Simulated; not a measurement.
# Run report: SiC, geometry relaxation (part 1 of 2)

The run: geometry relaxation of SiC (P6₃mc, 4 atoms in the cell). Method and program: DFT PBE, scalar-relativistic, plane waves, PAW, no spin polarisation.

The structure derives from an entry of the Crystallography Open Database. It belongs to a series of runs on one base structure; here: relaxed at 11 GPa.

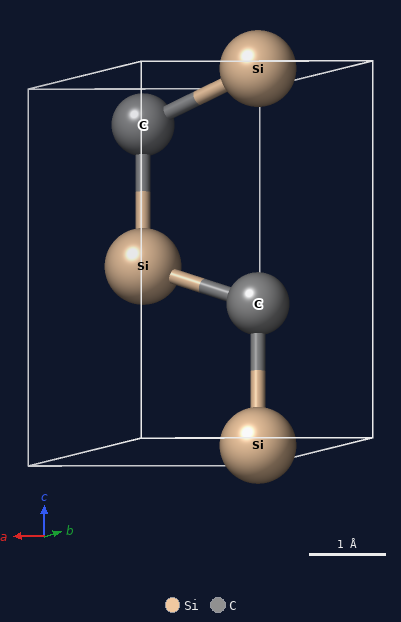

**Figure 1.** The structure as given in the input (ball-and-stick view of the cell of the calculation, seen at an oblique angle).

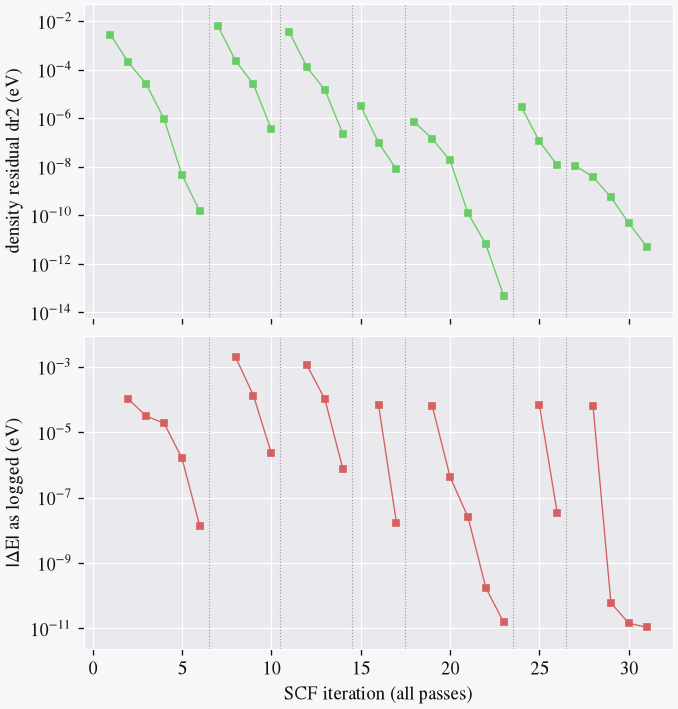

**Figure 2.** Convergence of the self-consistent field: density residual dr2 and size of the energy change against the SCF iteration. The dotted lines part the SCF passes of the relaxation: geometry steps, rejected trials and re-solves on a re-selected basis. The 7 passes take 3 to 6 iterations each, 31 in all.

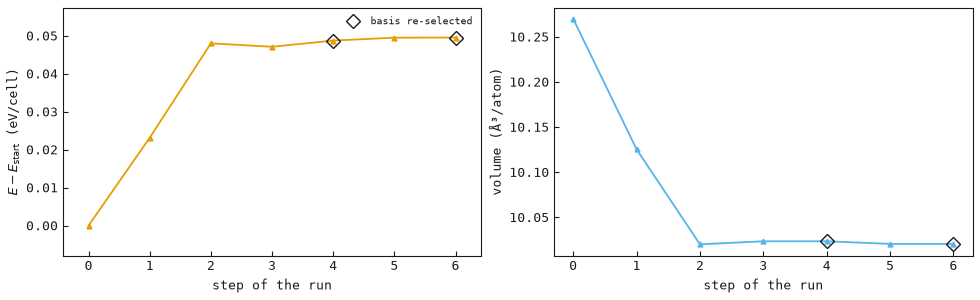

**Figure 3.** Progress of the relaxation, step by step (the first geometry is step 0 here and step 1 in the log).

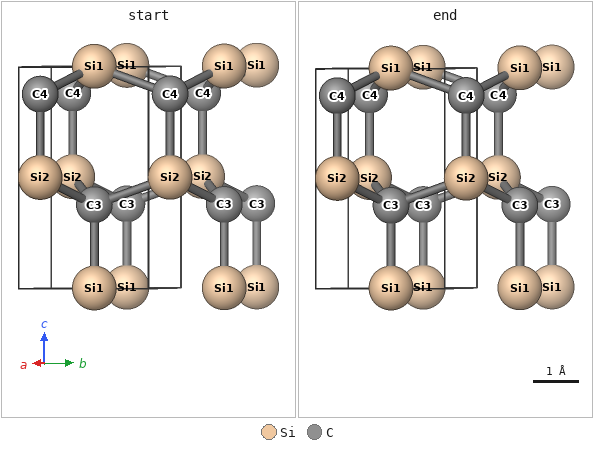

**Figure 4.** Before (left) and after (right) the relaxation, at one scale (ball-and-stick view of the cell of the calculation, repeated 2 × 2 × 1, seen at an oblique angle). After 4 geometry steps the energy has risen by 49.5 meV per cell of the calculation. With the target pressure of 11 GPa, the enthalpy E + pV changes by −19.0 meV per cell of the calculation. Largest force component: 0.00045 eV/Å at the start, 0.00058 eV/Å at the end. Pressure: 5.00 GPa at the start and 11.00 GPa at the end. The basis was re-selected once at an unchanged geometry, which shifts the energy a little without any move. No atom moves by more than 0.005 Å relative to the cell. The drawn cell changes as follows: a = b 3.069 → 3.044 Å (−0.8 %), c 5.036 → 4.994 Å (−0.8 %); the volume changes by −2.4 %. Among the contacts that change: Si1–C3 1.893 → 1.877 Å, Si1–C4 1.879 → 1.864 Å. The space group stays P6_3mc (No. 186). The energy change given includes the shifts at the re-selections in mid-walk, which come without any move. A last SCF at the same geometry on a re-selected plane-wave basis shifts the energy by +0.0 meV per cell of the calculation. (Atoms are counted from 1 in the order of the input.)

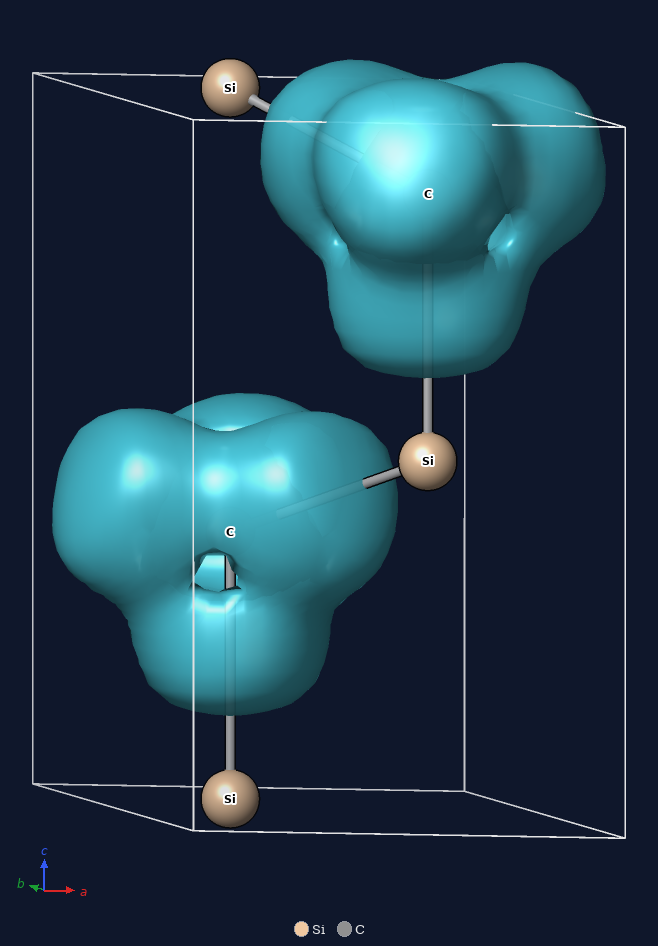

**Figure 5.** Isosurface of the ELF at 0.7 (cyan), seen at an oblique angle. Only the valence region is drawn (cores and ρ < 0.01 e/Å³ removed). Sticks mark near contacts. The outline is the cell set on symmetry axes. Along the contacts the grid gives the following. Si–C (1.86 Å): the ELF peaks at about 0.95 between the atoms (a covalent bond). Core electrons are frozen (PAW), so the fields are smoothed inside the atomic spheres.

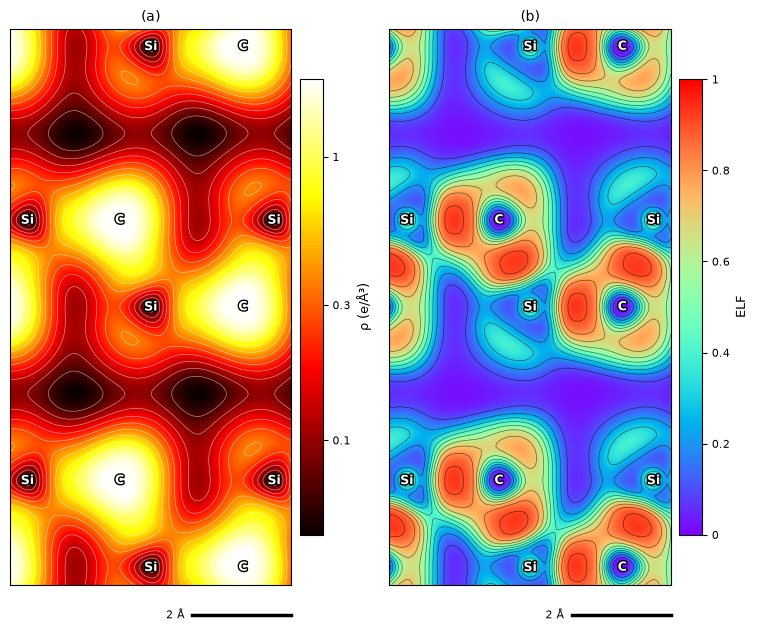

**Figure 6.** (a) valence charge density (pseudo); (b) ELF on the (110) plane of the conventional cell. Atoms in the plane: Si and C. Away from the nuclei the density in this plane falls to 0.05 e/Å³ at its lowest.

The input that produced these results follows, with the program's output.

**The input**
```yaml
crystal:
  lattice:
    - [3.0690866493, 0.0, 0.0]
    - [-1.5345433246, 2.6579070047, 0.0]
    - [0.0, 0.0, 5.035916534]
  atoms:
    - { symbol: Si, position: [0.3333333333, 0.6666666667, 0.004596652] }
    - { symbol: Si, position: [0.6666666667, 0.3333333333, 0.504596652] }
    - { symbol: C, position: [0.3333333333, 0.6666666667, 0.380403348] }
    - { symbol: C, position: [0.6666666667, 0.3333333333, 0.880403348] }
basis:
  ecutwfc: 420
kpoints:
  mp_grid: { grid: [12, 12, 6] }
hamiltonian:
  xc: pbe
scf:
  occupations: { method: fixed }
output:
  forces: true
  stress: true
  eigenvalues: true
  write_density: true
  write_potential: true
  elf: true
  volumetric_format: npy
relax:
  adjacent_minimum: "off"
  f_tol: 0.001
  max_steps: 60
  cell: { stress_tol: 0.02, p_target: 11.0 }
```

Launched with:
```bash
dft run input.yaml --threads 1 --pin off --max-ram 3072MiB --backend cpu --events-out ev --progress --plain --runs-dir out
```

**What the program printed**
```
Engine: dft, x86_64-unknown-linux-gnu
Pseudopotentials: kind: paw
Pseudopotential: Si, paw, valence charge 4, recommended cutoff 420 eV (normal), Si.paw
Pseudopotential: C, paw, valence charge 4, recommended cutoff 420 eV (normal), C.paw
Functional definition: PBE
  parameter kappa = 0.804
  parameter beta = 0.06672455060314922
  exchange = pbe_x(kappa = kappa, mu = beta*pi^2/3)
  correlation = pbe_c(beta = beta)
Crystal: 4 atoms, lattice volume = 41.080 Å³
Basis set: ecut = 420 eV, 785 PW (Γ), exchange–correlation on 48×48×72 points (8 copies of the dense FFT grid, shifted against one another)
Bands: 12, of which v1, the nominal top of the filled ones, is band 8 counted from 1 (7 counted from 0)
Symmetry: 12 space group operations
Space group: P63mc (ITA 186), of the structure as read, at distance tolerance 3.5e-5 Å
k-points: 76 of 864 (time reversal used)
Non-local potential: Si, projectors of the file, l = 0: 2, l = 1: 2, l = 2: 2
Non-local potential: C, projectors of the file, l = 0: 2, l = 1: 2, l = 2: 1
PAW form: soft (Blöchl's): semilocal exchange-correlation on the pseudo side does not see the compensation charge
PAW one-centre angular grid: Si, 110 points (default); XC on 64 Gauss nodes
PAW one-centre angular grid: C, 110 points (default); XC on 64 Gauss nodes
Initial density: superposition of atomic densities (neutral atoms: chi_scale 0, normalization atom), corrected by the library's trained network
Initial wavefunctions: pseudopotential atomic-orbital guess
Functional: x = pbe(κ = 0.804, μ = 0.2195149727645171), c = pbe(β = 0.06672455060314922)
SCF iter   1: F=—  HF=-1774.294939 eV  |F-HF|=—  |Δ(HF+E_count)|=         —  Δρ=2.53e-3  dr2=2.74e-3  ethr=1.77e-3  ⟨swp⟩=4.3  Hψ=5270  notcnv=0  defer=146
preconditioner: auto → none  [insulator: Δε(μ)=2.242 eV  Ē_g=11.959 eV  n_scr=2 (ndim 8)  ℏωp=23.2 eV  f_vac=0.000  ε∞_Penn≈4.8]
SCF iter   2: F=—  HF=-1774.294837 eV  |F-HF|=—  |Δ(HF+E_count)|=   1.02e-4  Δρ=9.07e-4  dr2=1.98e-4  ethr=1.72e-5  ⟨swp⟩=2.4  Hψ=2269  notcnv=0  defer=149
SCF iter   3: F=—  HF=-1774.294868 eV  |F-HF|=—  |Δ(HF+E_count)|=   3.09e-5  Δρ=3.96e-4  dr2=2.55e-5  ethr=1.24e-6  ⟨swp⟩=2.1  Hψ=1398  notcnv=0  defer=134
SCF iter   4: F=—  HF=-1774.294849 eV  |F-HF|=—  |Δ(HF+E_count)|=   1.88e-5  Δρ=7.05e-5  dr2=9.14e-7  ethr=1.59e-7  ⟨swp⟩=2.5  Hψ=1508  notcnv=0  defer=7
iter 5 did not close the SCF: its close was put off for the readings that it lacked (scf_convergence_deferred on its scf_iter line)
SCF iter   5: F=-1774.294851 eV  HF=-1774.294851 eV  |F-HF|=1.19e-8  |Δ(HF+E_count)|=   1.57e-6  Δρ=5.40e-6  dr2=4.60e-9  ethr=5.71e-9  ⟨swp⟩=2.1  Hψ=1499  notcnv=0  defer=33
SCF iter   6: F=-1774.294851 eV  HF=-1774.294851 eV  |F-HF|=2.05e-10  |Δ(HF+E_count)|=   1.32e-8  Δρ=8.03e-7  dr2=1.46e-10  ethr=2.88e-11  ⟨swp⟩=7.3  Hψ=6715  notcnv=0
SCF 1 converged in 6 iterations: F = -1774.294851 eV  dr2 = 1.46e-10
  greatest PAW one-centre occupation: 0.646 electrons in one spin orbital (limit 2), on the C atom at site 3 (counted from 0), in its partial waves of l = 0
relax step   1: F+E_penalty+E_count = -1774.29485071 eV  Δ(F+E_penalty+E_count) = +0.000e0 eV  max|allowed force component| = 4.511e-4 eV/Å  Δτ_max = 0.0000 Å  P = +5.002 GPa  Ω = 41.080 Å³  (6 SCF iters, dr2 threshold 1.00e-7 eV, accepted)
Crystal: 4 atoms, lattice volume = 40.501 Å³
Initial density: handed on by an earlier stage of this run
Initial wavefunctions: those handed on with the density
iter 1 solved again at ethr=4.11e-5 eV; its pass at ethr=3.10e-3 eV (dr2=6.58e-3 eV) is discarded
SCF iter   1: F=—  HF=-1774.273805 eV  |F-HF|=—  |Δ(HF+E_count)|=         —  Δρ=3.61e-3  dr2=6.42e-3  ethr=4.11e-5  ⟨swp⟩=1.6  Hψ=4991  notcnv=0  defer=131
preconditioner: auto → none  [insulator: Δε(μ)=2.289 eV  Ē_g=12.090 eV  n_scr=2 (ndim 8)  ℏωp=23.3 eV  f_vac=0.000  ε∞_Penn≈4.7]
SCF iter   2: F=—  HF=-1774.271845 eV  |F-HF|=—  |Δ(HF+E_count)|=   1.96e-3  Δρ=8.47e-4  dr2=2.31e-4  ethr=4.01e-5  ⟨swp⟩=2.0  Hψ=1654  notcnv=0  defer=148
SCF iter   3: F=—  HF=-1774.271714 eV  |F-HF|=—  |Δ(HF+E_count)|=   1.31e-4  Δρ=2.64e-4  dr2=2.50e-5  ethr=1.44e-6  ⟨swp⟩=2.0  Hψ=1376  notcnv=0  defer=106
SCF iter   4: F=-1774.271712 eV  HF=-1774.271712 eV  |F-HF|=1.83e-7  |Δ(HF+E_count)|=   2.25e-6  Δρ=3.53e-5  dr2=3.50e-7  ethr=2.50e-9  ⟨swp⟩=9.7  Hψ=8085  notcnv=0
SCF 2 converged in 4 iterations: F = -1774.271712 eV  dr2 = 3.50e-7
  greatest PAW one-centre occupation: 0.648 electrons in one spin orbital (limit 2), on the C atom at site 3 (counted from 0), in its partial waves of l = 0
relax step   2: F+E_penalty+E_count = -1774.27171191 eV  Δ(F+E_penalty+E_count) = +2.314e-2 eV  max|allowed force component| = 2.178e-3 eV/Å  Δτ_max = 0.0001 Å  P = +8.437 GPa  Ω = 40.501 Å³  energy of the carried Pulay correction = +1.050e-3 eV  (4 SCF iters, dr2 threshold 4.00e-7 eV, accepted)
Crystal: 4 atoms, lattice volume = 40.080 Å³
iter 1 solved again at ethr=2.30e-5 eV; its pass at ethr=3.10e-3 eV (dr2=3.67e-3 eV) is discarded
SCF iter   1: F=—  HF=-1774.248050 eV  |F-HF|=—  |Δ(HF+E_count)|=         —  Δρ=2.71e-3  dr2=3.58e-3  ethr=2.30e-5  ⟨swp⟩=1.9  Hψ=4967  notcnv=0  defer=131
preconditioner: auto → none  [insulator: Δε(μ)=2.259 eV  Ē_g=12.160 eV  n_scr=2 (ndim 8)  ℏωp=23.5 eV  f_vac=0.000  ε∞_Penn≈4.7]
SCF iter   2: F=—  HF=-1774.246958 eV  |F-HF|=—  |Δ(HF+E_count)|=   1.09e-3  Δρ=6.32e-4  dr2=1.24e-4  ethr=2.24e-5  ⟨swp⟩=2.0  Hψ=1655  notcnv=0  defer=149
SCF iter   3: F=—  HF=-1774.246858 eV  |F-HF|=—  |Δ(HF+E_count)|=   1.00e-4  Δρ=2.04e-4  dr2=1.45e-5  ethr=7.77e-7  ⟨swp⟩=2.1  Hψ=1382  notcnv=0  defer=28
SCF iter   4: F=-1774.246857 eV  HF=-1774.246857 eV  |F-HF|=1.20e-7  |Δ(HF+E_count)|=   7.53e-7  Δρ=2.84e-5  dr2=2.28e-7  ethr=2.50e-9  ⟨swp⟩=9.1  Hψ=7937  notcnv=0
SCF 3 converged in 4 iterations: F = -1774.246857 eV  dr2 = 2.28e-7
  greatest PAW one-centre occupation: 0.649 electrons in one spin orbital (limit 2), on the C atom at site 3 (counted from 0), in its partial waves of l = 0
relax step   3: F+E_penalty+E_count = -1774.24685746 eV  Δ(F+E_penalty+E_count) = +2.485e-2 eV  max|allowed force component| = 1.341e-3 eV/Å  Δτ_max = 0.0001 Å  P = +11.085 GPa  Ω = 40.080 Å³  energy of the carried Pulay correction = +1.824e-3 eV  (4 SCF iters, dr2 threshold 4.00e-7 eV, accepted)
Crystal: 4 atoms, lattice volume = 40.094 Å³
iter 1 solved again at ethr=2.03e-8 eV; its pass at ethr=3.10e-3 eV (dr2=3.25e-6 eV) is discarded
```

Time and hardware: the PBE cell relaxation behind this (4 atoms in its input) took 22 s of wall time on one thread of Intel Xeon Platinum 8375C (Ice Lake), with a peak memory of 0.41 GiB. The host was shared, so the time is rough. The program was a development build.
